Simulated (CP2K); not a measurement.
**A series of single points on BeS**

System: BeS (F-43m, 2 atoms in the cell).
Method: Kohn-Sham DFT of a periodic cell, PBEsol, GTH-PBE with UZH-TZVP basis, no spin polarisation (CP2K 2026.2).

The 6 runs differ only in the geometry, by an even scaling of the cell at fixed fractional positions. The structure derives from an entry of the Crystallography Open Database.

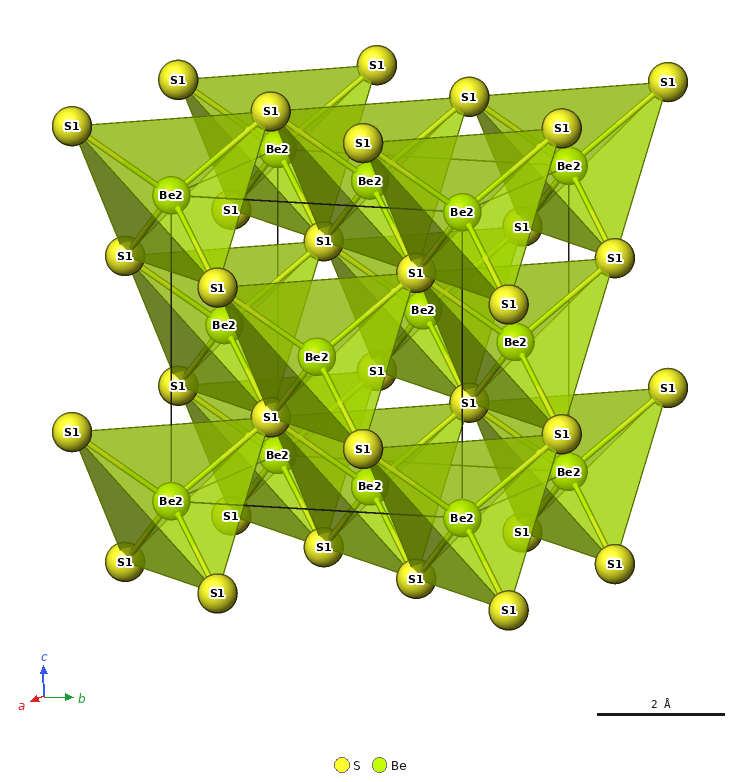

Figure 1. The structure of run 4 (polyhedral view of the cell 4 times as large as that of the calculation, set on its symmetry axes, seen slightly off an axis; polyhedra are completed across the faces of the cell; atoms are numbered from 1 in the order of the input).

## Input of run 4
```
&GLOBAL
  PROJECT bes_eos
  RUN_TYPE ENERGY_FORCE
  PRINT_LEVEL LOW
&END GLOBAL
&FORCE_EVAL
  METHOD QS
  STRESS_TENSOR ANALYTICAL
  &DFT
    BASIS_SET_FILE_NAME BASIS_MOLOPT_UZH
    POTENTIAL_FILE_NAME POTENTIAL_UZH
    WFN_RESTART_FILE_NAME previous-RESTART.kp
    &MGRID
      CUTOFF 850
      REL_CUTOFF 60
      NGRIDS 4
    &END MGRID
    &QS
      METHOD GPW
      EPS_DEFAULT 1.0E-10
    &END QS
    &KPOINTS
      SCHEME MONKHORST-PACK 9 9 9
      GAMMA_CENTERED T
      SYMMETRY T
      SYMMETRY_BACKEND SPGLIB
    &END KPOINTS
    &SCF
      SCF_GUESS RESTART
      EPS_SCF 1.0E-6
      MAX_SCF 100
      ADDED_MOS 10
      CHOLESKY OFF
      EPS_EIGVAL 1.0E-7
      &DIAGONALIZATION ON
        ALGORITHM STANDARD
      &END DIAGONALIZATION
      &MIXING ON
        METHOD BROYDEN_MIXING
        ALPHA 0.4
        BETA 1.5
        NBUFFER 8
      &END MIXING
      &SMEAR ON
        METHOD FERMI_DIRAC
        ELECTRONIC_TEMPERATURE 580.23
      &END SMEAR
    &END SCF
    &XC
      &XC_FUNCTIONAL
        &GGA_X_PBE_SOL
        &END GGA_X_PBE_SOL
        &GGA_C_PBE_SOL
        &END GGA_C_PBE_SOL
      &END XC_FUNCTIONAL
    &END XC
    &PRINT
      &KPOINTS ON
      &END KPOINTS
      &MULLIKEN ON
      &END MULLIKEN
      &MO ON
        ENERGIES T
        OCCUPATION_NUMBERS T
        &EACH
          QS_SCF 0
        &END EACH
        ADD_LAST NUMERIC
      &END MO
    &END PRINT
  &END DFT
  &SUBSYS
    &CELL
      ABC 3.4521802586 3.4521802585 3.4521802586
      ALPHA_BETA_GAMMA 59.9999999998 60.0000000001 59.9999999992
      PERIODIC XYZ
    &END CELL
    &COORD
      SCALED
      S   0.7500000000 0.7500000000 0.7500000000
      Be  0.0000000000 0.0000000000 0.0000000000
    &END COORD
    &KIND S
      BASIS_SET TZVP-MOLOPT-PBE-GTH-q6
      POTENTIAL GTH-PBE-q6
    &END KIND
    &KIND Be
      BASIS_SET TZVP-MOLOPT-PBE-GTH-q4
      POTENTIAL GTH-PBE-q4
    &END KIND
    &PRINT
      &ATOMIC_COORDINATES ON
      &END ATOMIC_COORDINATES
      &CELL ON
      &END CELL
    &END PRINT
  &END SUBSYS
  &PRINT
    &FORCES ON
    &END FORCES
    &STRESS_TENSOR ON
    &END STRESS_TENSOR
  &END PRINT
&END FORCE_EVAL
```

Command:
```bash
OMP_NUM_THREADS=1 cp2k.psmp -i bes_eos.inp -o bes_eos.out
```

Run 3 has the same physical settings and fractional positions; its lattice vectors (Å) are:
```
   3.406451    0.000000    0.000000
   1.703225    2.950073    0.000000
   1.703225    0.983358    2.781355
```

## Results, with one run withheld

| run | volume per atom (Å³) | free energy per atom, from the lowest run given (meV) | pressure (GPa) | gap on the mesh (eV) |
| --- | --- | --- | --- | --- |
| 1 | 13.405 | 23.04 | 7.87 | 3.97 |
| 2 | 13.690 | 11.28 | 5.37 | 4.03 |
| 3 | 13.975 | ? | ? | ? |
| 4 | 14.546 | 0.00 | −0.85 | 4.19 |
| 5 | 14.831 | 3.06 | −2.56 | 4.24 |
| 6 | 15.116 | 9.02 | −4.11 | 4.28 |

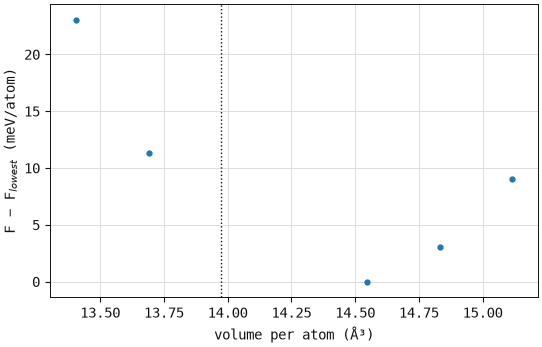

Figure 2. Free energy per atom of the runs given; the dotted line marks run 3.

What should run 3 give?

A cubic polynomial in V^(−2/3) (the Birch–Murnaghan form), fitted to the 5 runs given, misses them by under 0.01 meV per atom. With x = V^(−2/3) − 0.16980 Å⁻², it reads F = −0.05363 + 639.1 x + 3.3552e+05 x² − 1.6246e+05 x³ (meV per atom). At run 3 it gives 3.77 meV per atom, and the run itself gives 3.77. The slope of the fit gives a pressure −dF/dV of 3.10 GPa there, and the run prints 3.10 GPa. The fit has its minimum at 14.413 Å³ per atom, where V d²F/dV² gives 94.6 GPa: the bulk modulus at this level, since symmetry fixes the shape and the positions. The gap on the mesh goes, without turning, from 3.97 eV in run 1 to 4.28 eV in run 6; run 3 has 4.09 eV. These are gaps of this functional on this mesh, which can miss the band edges; they aren't the measured gap.

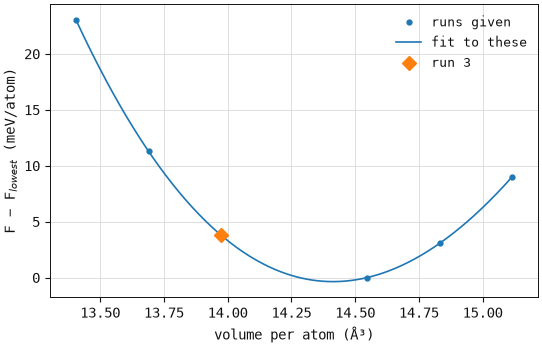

Figure 3. The fit and the withheld run.

## Some lines of the output (run 3)
```
[...]
 MO| Band gap:            0.238957 a.u.          6.502355 eV
 MO| Band gap:            0.265246 a.u.          7.217701 eV
 MO| Band gap:            0.265396 a.u.          7.221802 eV
 MO| Band gap:            0.253994 a.u.          6.911522 eV
 MO| Band gap:            0.250912 a.u.          6.827664 eV
 MO| Band gap:            0.269893 a.u.          7.344170 eV
 MO| Band gap:            0.270998 a.u.          7.374236 eV
 MO| Band gap:            0.274474 a.u.          7.468813 eV
 MO| Band gap:            0.264589 a.u.          7.199835 eV
 MO| Band gap:            0.258389 a.u.          7.031135 eV
 MO| Band gap:            0.280962 a.u.          7.645374 eV
 MO| Band gap:            0.271772 a.u.          7.395279 eV
 MO| Band gap:            0.305451 a.u.          8.311738 eV
 MO| Band gap:            0.325247 a.u.          8.850411 eV
```

Time and hardware: 6 timed runs behind this (PBEsol single point; inputs of 2 atoms) took 11 to 13 s of wall time each (median 12 s), on one thread of Arm Neoverse V2. The hosts were shared with other jobs.
